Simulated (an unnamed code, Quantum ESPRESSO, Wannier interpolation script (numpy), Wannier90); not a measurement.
# Berry curvature and Hall response of Ni, part 2 of 3

Aim: the intrinsic anomalous Hall and Nernst conductivities of Ni, and how far they are converged.

unnamed code; PBE, plane waves, spinors with spin–orbit coupling; Wannier interpolation.

So far. Step 2 (SCF on spinors): The run ends ferromagnetic, in the typed pattern.

**4. Sums over the zone**

Level of this step: Wannier interpolation of PBE plane-wave DFT on spinors with spin-orbit coupling, norm-conserving fully relativistic potentials; rigid bands, intrinsic parts; majority spin along the axis (Wannier interpolation script (numpy)).

Now the model is summed over the zone. Several meshes show the convergence; the finer ones use the symmetry of the state to skip equivalent points.

A script picks the subspace from the projections, lowers the spread by a short descent, and takes spin and orbital operators from the orthonormalised projections. Pairs of states closer than 0.02 eV are damped in the spin and orbital sums (the key broadening serves the optics alone). Meshes are rounded to multiples of the Wannier mesh, and the results are averaged over the point group, which imposes its zeros and equalities. The tops of the windows are set anew from the energies on the Wannier mesh. The key l_leaves_out drops the listed p shells from the orbital operator. Vectors are given as (σ_yz, σ_zx, σ_xy). The axis is that of the majority spin, which the programs print as a positive magnetization (up less down electrons); the magnetic moment of electrons points against their spin, so papers that count along it give the other sign.

berry.in

```
seed = w
model = projections
fermi_energy = 18.50460
temperature = 100
threads = 2
electrons = 10
moments = 0.000 0.000 0.737
meshes = 35 35 35  70 70 70  105 105 105
reduce_mesh = true
outer_window = 9.21 59.97
frozen_window = 9.21 21.50
subspace_iterations = 15
spread_steps = 150
start = atomic
l_leaves_out = 2  # p shells of the metals
broadening = 0.1
plane = -0.5 -0.5 -0.0  1 0 0  0 1 0
plane_points = 61
node_window = 0.2
node_mesh = 14
tight_binding_limit = true
bands_file = bands.tsv
path = 0 0 0  0.5 0 0.5  0.625 0.25 0.625  0.375 0.375 0.75  0 0 0  0.5 0.5 0.5
check_window = 1.5
```

On the command line:

```bash
python berry.py berry.in
```

Output:

```text
Wannier interpolation of Berry-phase quantities

 bands 46, functions 18, k-points 343 (7 7 7), neighbours 8
 states in the outer window: 22 to 36; frozen: 10 to 12
 subspace: Omega_I = 10.5039 A^2 after 15 iterations; least singular value of the projections 8.38e-02; spread descent 16 steps; share on the trial orbitals 0.9931
 total spread 17.1155 A^2
   n      centre (A)                     spread (A^2)
   1    0.0000    0.0000    0.0000     1.3766
   2    0.0000    0.0000    0.0000     1.3878
   3    0.0000    0.0000    0.0000     1.7118
   4    0.0000    0.0000    0.0000     1.7267
   5    0.0000    0.0000    0.0000     1.7118
   6    0.0000    0.0000    0.0000     1.7267
[...]
sums are averaged over 16 operations of the point group (8 with time reversal)
 Fermi level of the model for 10 electrons at 100 K: 18.5226 eV (+18 meV from the typed one)

 bands on the path within 1.5 eV of the Fermi level: miss against the run's own, r.m.s. 12.5 meV, largest 102 meV (720 levels)
 model ready after 10 s

 anomalous Hall conductivity at the Fermi level (S/cm)
   mesh            T = 0: yz          zx          xy    |  T: yz          zx          xy       seconds   points summed
   35   35   35          0.0         0.0      2498.7  |         0.0         0.0      2405.7      10.2     42875
   70   70   70          0.0         0.0      2884.3  |         0.0         0.0      2796.9       8.4     34986
  105  105  105          0.0         0.0      2305.9  |         0.0         0.0      2347.5      23.5     98784
 mesh 35 35 35: spin Hall z:xy x:yz y:zx    1386.5    2206.4    2008.6; orbital    1341.8    1427.9    1275.7; Nernst   0.000   0.000   2.221
 mesh 70 70 70: spin Hall z:xy x:yz y:zx    1533.2    2109.9    1905.6; orbital    1379.5    1396.1    1064.3; Nernst   0.000   0.000   4.899
 mesh 105 105 105: spin Hall z:xy x:yz y:zx    1359.8    2208.0    1987.7; orbital    1343.6    1412.6    1205.0; Nernst   0.000   0.000   0.595
 without the off-diagonal position elements, mesh 70 70 70, at T:         0.0         0.0      2796.4
 largest part removed by the averaging on the shifted mesh 35 35 35 (noise of model and mesh): ahc 77, shc 49, ohc 108

 at the Fermi level, T = 100 K: states below 10.001, density of states 1.630 /eV a cell
 anomalous Nernst conductivity yz zx xy (A/(m K)):     0.000     0.000     0.595
 plasma energies xx yy zz (eV):    6.782    6.782    6.736
 spin moment of the model (muB):    0.000    0.000    0.675
 orbital moment about the atoms (muB):   0.0000   0.0000   0.0560
 spin Hall conductivity ((hbar/e) S/cm); rows current, columns field
   x         0.0        0.0        0.0
             0.0        0.0     2208.0
             0.0    -1987.7        0.0
   y         0.0        0.0    -2208.0
             0.0        0.0        0.0
          1987.7        0.0        0.0
   z         0.0     1359.8        0.0
         -1359.8        0.0        0.0
             0.0        0.0        0.0
 orbital (atom-centred) Hall conductivity ((hbar/e) S/cm); rows current, columns field
   x         0.0        0.0        0.0
             0.0        0.0     1412.6
             0.0    -1205.0        0.0
   y         0.0        0.0    -1412.6
             0.0        0.0        0.0
          1205.0        0.0        0.0
   z         0.0     1343.6        0.0
         -1343.6        0.0        0.0
             0.0        0.0        0.0
[...]
curvature map on 61 x 61 points: largest |Omega| x y z (A^2)     6645.8     6645.8     2243.0

 touching points of neighbouring bands within 0.2 eV: 34 found (7 s; the search isn't exhaustive)
    k (fractional)              lower band  E-EF (eV)  Chern number
   0.1043   0.1043  -0.2642       11      -0.021 line or unresolved
   0.4656   0.4666  -0.0678        8       0.026 line or unresolved
  -0.1043  -0.1043   0.2642       11      -0.021 line or unresolved
  -0.3556  -0.3556   0.0000       11      -0.068       -1
   0.3556   0.3556   0.0000       11      -0.068       +1
   0.3685   0.3685   0.2642       11      -0.021 line or unresolved
  -0.3685  -0.3685  -0.2642       11      -0.021 line or unresolved
  -0.1043  -0.3685   0.0000       11      -0.021 line or unresolved
  -0.3685  -0.1043   0.0000       11      -0.021 line or unresolved
   0.3774  -0.0098   0.3872       10       0.076       -1
  -0.0098   0.3774   0.3872       10       0.076       -1
   0.1043   0.3685   0.0000       11      -0.021 line or unresolved
   0.3685   0.1043   0.0000       11      -0.021 line or unresolved
   0.3759   0.3759   0.0000       10      -0.032       -1
   0.4655  -0.4667  -0.0013        8       0.026 line or unresolved
  -0.4667   0.4655  -0.0013        8       0.026 line or unresolved
  -0.3540  -0.0603  -0.4143        9      -0.186 line or unresolved
  -0.0603  -0.3540  -0.4143        9      -0.186 line or unresolved
   0.4513  -0.0487   0.5000        8       0.011       -1
  -0.0487   0.4513   0.5000        8       0.011       -1
   0.0487  -0.4513   0.5000        8       0.011       +1
  -0.4513   0.0487   0.5000        8       0.011       +1
   0.4696  -0.4630   0.0066        8       0.026 line or unresolved
  -0.4630   0.4696   0.0066        8       0.026 line or unresolved
  -0.3759  -0.3759   0.0000       10      -0.032       +1
  -0.0346  -0.3984  -0.3873        9      -0.111       -1
  -0.3984  -0.0346  -0.3873        9      -0.111       -1
  -0.0531   0.3611   0.3080        9      -0.144 line or unresolved
   0.3611  -0.0531   0.3080        9      -0.144 line or unresolved
  -0.4693  -0.4632   0.0674        8       0.026 line or unresolved
   0.3528   0.0614   0.4142        9      -0.193 line or unresolved
   0.0614   0.3528   0.4142        9      -0.193 line or unresolved
  -0.0063  -0.3830  -0.3894        8      -0.083 line or unresolved
  -0.3830  -0.0063  -0.3894        8      -0.083 line or unresolved

 done after 66 s
```

Wall time 66 s (2 threads of Arm Neoverse V2, shared host); peak memory 0.49 GiB; 1.9 min of CPU time.

The model follows the run's bands within 1.5 eV of the Fermi energy to 12 meV r.m.s. and 102 meV at worst, inside the 50 and 400 meV that were set as limits.

Wannier model against the run's bands. The electronic bands at the labelled points (eV, zero at the Fermi level of the self-consistent run; # counts the bands kept):

```tsv
point	#7	#8	#9	#10	#11	#12
Γ	-1.68	-1.65	-1.35	-1.34	-0.64	-0.64
X	-0.60	0.09	0.41	0.42	2.14	2.21
U	-1.21	-0.88	-0.49	0.14	5.73	5.96
K	-1.21	-0.89	-0.49	0.14	5.73	5.96
Γ	-1.68	-1.65	-1.35	-1.34	-0.64	-0.64
L	-0.76	-0.70	-0.39	-0.31	0.16	0.21
```

The same for DFT:

```tsv
point	#7	#8	#9	#10	#11	#12
Γ	-1.68	-1.65	-1.35	-1.34	-0.64	-0.64
X	-0.59	0.09	0.42	0.43	2.27	2.33
U	-1.21	-0.88	-0.49	0.14	5.58	5.81
K	-1.21	-0.88	-0.49	0.14	5.58	5.81
Γ	-1.68	-1.65	-1.35	-1.34	-0.64	-0.64
L	-0.76	-0.71	-0.47	-0.39	0.16	0.20
```

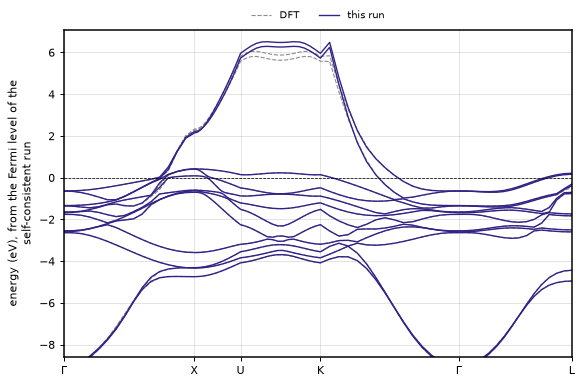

Electronic bands along the path; dashed: DFT.

On the meshes from coarse to fine the Hall conductivity along the spin axis at 100 K reads 2406, 2797 and 2347 S/cm. The last step changes it by about 19 %, so the sum is not converged.

On the meshes from coarse to fine the spin Hall component z:xy at 100 K reads 1386, 1533 and 1360 (hbar/e) S/cm. The last step changes it by about 13 %, so the sum is not converged.

T = 100 K, mesh [105, 105, 105]. Anomalous Hall conductivity, xy against shift of the Fermi energy, zero at the neutral filling:

```tsv
shift of the Fermi energy (eV)	anomalous Hall conductivity, xy (S/cm)
-1.4	-417
-1.2	-875
-1.0	-1768
-0.8	-2764
-0.6	-736
-0.4	-220
-0.2	398
0.0	2347
0.2	1330
0.4	435
0.6	213
0.8	138
1.0	97.5
1.2	72.8
1.4	56.3
```

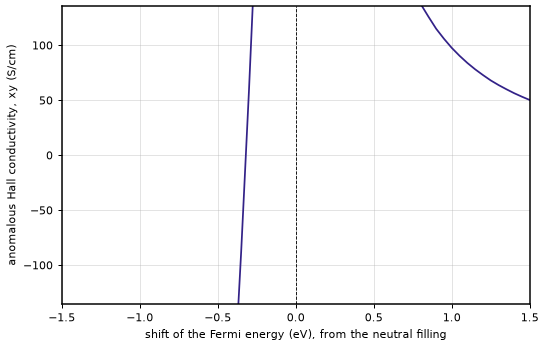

Anomalous Hall conductivity, xy against shift of the Fermi energy.

T = 100 K, mesh [105, 105, 105]. Spin Hall conductivity, z:xy against shift of the Fermi energy, zero at the neutral filling:

```tsv
shift of the Fermi energy (eV)	spin Hall conductivity, z:xy ((hbar/e) S/cm)
-1.50	-596
-1.25	-263
-1.00	185
-0.75	1038
-0.50	245
-0.25	413
0.00	1360
0.25	673
0.50	241
0.75	158
1.00	116
1.25	90.5
1.50	72.8
```

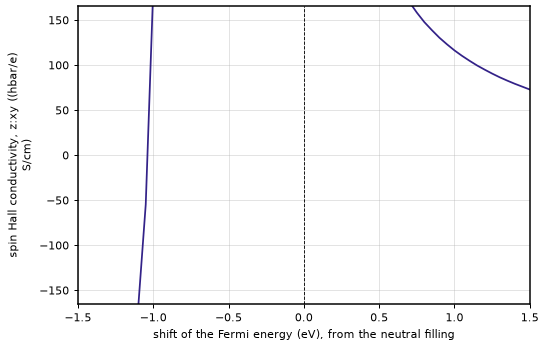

Spin Hall conductivity, z:xy, plotted against shift of the Fermi energy.

The orbital current is built from atom-centred L of d and f shells and p of p-block atoms; its size, and at times its sign, hang on that choice and on the model.

T = 100 K, mesh [105, 105, 105]. Table of orbital Hall conductivity, z:xy by shift of the Fermi energy, zero at the neutral filling:

```tsv
shift of the Fermi energy (eV)	orbital Hall conductivity, z:xy ((hbar/e) S/cm)
-1.50	4821
-1.25	4734
-1.00	4386
-0.75	2000
-0.50	1820
-0.25	1994
0.00	1344
0.25	-263
0.50	-327
0.75	-98.8
1.00	46.7
1.25	147
1.50	221
```

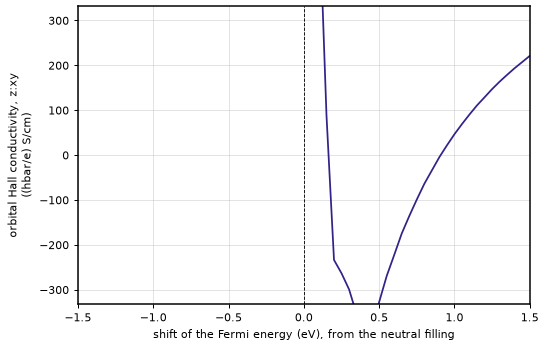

Orbital Hall conductivity, z:xy against shift of the Fermi energy.

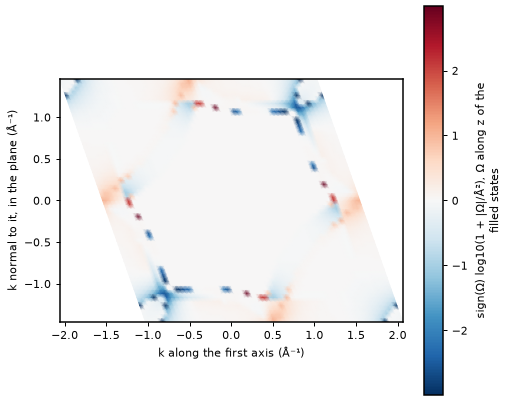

Sign(Ω) log10(1 + |Ω|/Å²), Ω along z of the filled states over k along [1.0, 0.0, 0.0] and k along [0.0, 1.0, 0.0].

Touching points found near the Fermi energy:

```tsv
k1	k2	k3	lower band of the model	E - EF (eV)	Chern number (0: line or unresolved)
0.1043	0.1043	-0.2642	11	-0.021	0
0.4656	0.4666	-0.0678	8	0.026	0
-0.1043	-0.1043	0.2642	11	-0.021	0
-0.3556	-0.3556	0	11	-0.068	-1
0.3556	0.3556	0	11	-0.068	1
0.3685	0.3685	0.2642	11	-0.021	0
-0.3685	-0.3685	-0.2642	11	-0.021	0
-0.1043	-0.3685	0	11	-0.021	0
-0.3685	-0.1043	0	11	-0.021	0
0.3774	-0.0098	0.3872	10	0.076	-1
-0.0098	0.3774	0.3872	10	0.076	-1
0.1043	0.3685	0	11	-0.021	0
0.3685	0.1043	0	11	-0.021	0
0.3759	0.3759	0	10	-0.032	-1
0.4655	-0.4667	-0.0013	8	0.026	0
-0.4667	0.4655	-0.0013	8	0.026	0
-0.354	-0.0603	-0.4143	9	-0.186	0
-0.0603	-0.354	-0.4143	9	-0.186	0
0.4513	-0.0487	0.5	8	0.011	-1
-0.0487	0.4513	0.5	8	0.011	-1
0.0487	-0.4513	0.5	8	0.011	1
-0.4513	0.0487	0.5	8	0.011	1
0.4696	-0.463	0.0066	8	0.026	0
-0.463	0.4696	0.0066	8	0.026	0
-0.3759	-0.3759	0	10	-0.032	1
-0.0346	-0.3984	-0.3873	9	-0.111	-1
-0.3984	-0.0346	-0.3873	9	-0.111	-1
-0.0531	0.3611	0.308	9	-0.144	0
0.3611	-0.0531	0.308	9	-0.144	0
-0.4693	-0.4632	0.0674	8	0.026	0
0.3528	0.0614	0.4142	9	-0.193	0
0.0614	0.3528	0.4142	9	-0.193	0
-0.0063	-0.383	-0.3894	8	-0.083	0
-0.383	-0.0063	-0.3894	8	-0.083	0
```

Lorentzian half width 0.1 eV; sound only where both levels lie in the frozen window. The interband conductivity by photon energy:

```tsv
photon energy (eV)	Re xx = Re yy (S/cm)	Re zz (S/cm)	Re xy (S/cm)	Im xy (S/cm)
0.000	5255	5423	1281	0
0.500	3619	3643	-161	437
1.000	5138	5134	-261	40
1.500	5108	5092	-154	-38
2.000	5378	5341	-55	-133
2.500	3955	3956	-6	-71
3.000	3676	3679	-16	-51
3.500	2973	2974	6	-69
4.000	2520	2521	23	-61
4.500	2338	2342	48	-60
5.000	4230	4235	109	-28
5.500	5835	5831	25	80
6.000	3893	3893	-21	14
```

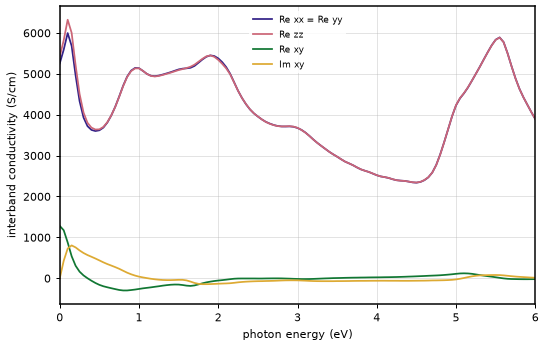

Interband conductivity against photon energy.

**5. The same on the program's own minimised functions**

The Hall conductivity doesn't hang on the choice of functions if both span the same states, so a second set is a check.

berry.in

```
seed = w
model = tb_file
fermi_energy = 18.50460
temperature = 100
threads = 2
electrons = 10
moments = 0.000 0.000 0.737
meshes = 35 35 35  70 70 70
all_quantities = false
reduce_mesh = true
bands_file = bands.tsv
path = 0 0 0  0.5 0 0.5  0.625 0.25 0.625  0.375 0.375 0.75  0 0 0  0.5 0.5 0.5
check_window = 1.5
```

On the command line:

```bash
python berry.py berry.in
```

Output:

```text
Wannier interpolation of Berry-phase quantities

 model read from w_tb: 18 functions, 423 lattice vectors, mesh 7 7 7
 total spread 12.2123 A^2
   n      centre (A)                     spread (A^2)
   1    0.0000    0.0000    0.0000     0.3983
   2   -0.0001    0.5562   -0.0001     0.8198
   3   -0.0005    0.5494   -0.0004     0.8110
   4    0.5562    0.0003   -0.0001     0.8198
   5    0.0007   -0.0002   -0.5492     0.8104
   6    0.0001    0.0001   -0.5561     0.8196
[...]
sums are averaged over 16 operations of the point group (8 with time reversal)
 Fermi level of the model for 10 electrons at 100 K: 18.5214 eV (+17 meV from the typed one)

 bands on the path within 1.5 eV of the Fermi level: miss against the run's own, r.m.s. 6.8 meV, largest 44 meV (721 levels)
 model ready after 2 s

 anomalous Hall conductivity at the Fermi level (S/cm)
   mesh            T = 0: yz          zx          xy    |  T: yz          zx          xy       seconds   points summed
   35   35   35          0.0         0.0      2533.1  |         0.0         0.0      2461.5       4.0     42875
   70   70   70          0.0         0.0      3187.5  |         0.0         0.0      3036.8       3.3     34986
 largest part removed by the averaging on the shifted mesh 35 35 35 (noise of model and mesh): ahc 97

 at the Fermi level, T = 100 K: states below 9.998, density of states 1.610 /eV a cell
 anomalous Nernst conductivity yz zx xy (A/(m K)):     0.000     0.000     5.000

[...]
done after 9 s
```

Run time: 9.7 s. Hardware: 2 threads; peak memory 0.22 GiB.

This step gave:

```yaml
miss_along_the_path_near_the_fermi_energy_r_m_s: 0.006846 eV
total_spread: 12.21 Å²
```

On the same mesh the Hall value goes from 2797 to 3037 S/cm, a change of 8.6 %, on a mesh that isn't converged, so noise and choice aren't told apart. The Nernst value goes from 4.9 to 5 A/(m K).

(Part 2 of 3 ends here.)

[Logs and program files are shortened in this print: banners, set-up blocks, solver, clock and traceback lines can be left out without a mark of their own.]

[Logs are printed without paths, hosts, clocks, repeated set-up lines and the standing remarks that a program may print on its own settings, such as how far it seeks lower states.]

[Hosts, paths, dates, database ids (printed as entryN), source tags and the programs' standing remarks are cut or masked in the printed files.]

[Where a cell is said to come from a database of computed structures, the database is the Materials Project.]

[Lattice constants of own cells that a recipe calls measured were typed without a cited source.]

[This study's Quantum ESPRESSO runs used version 7.5.]
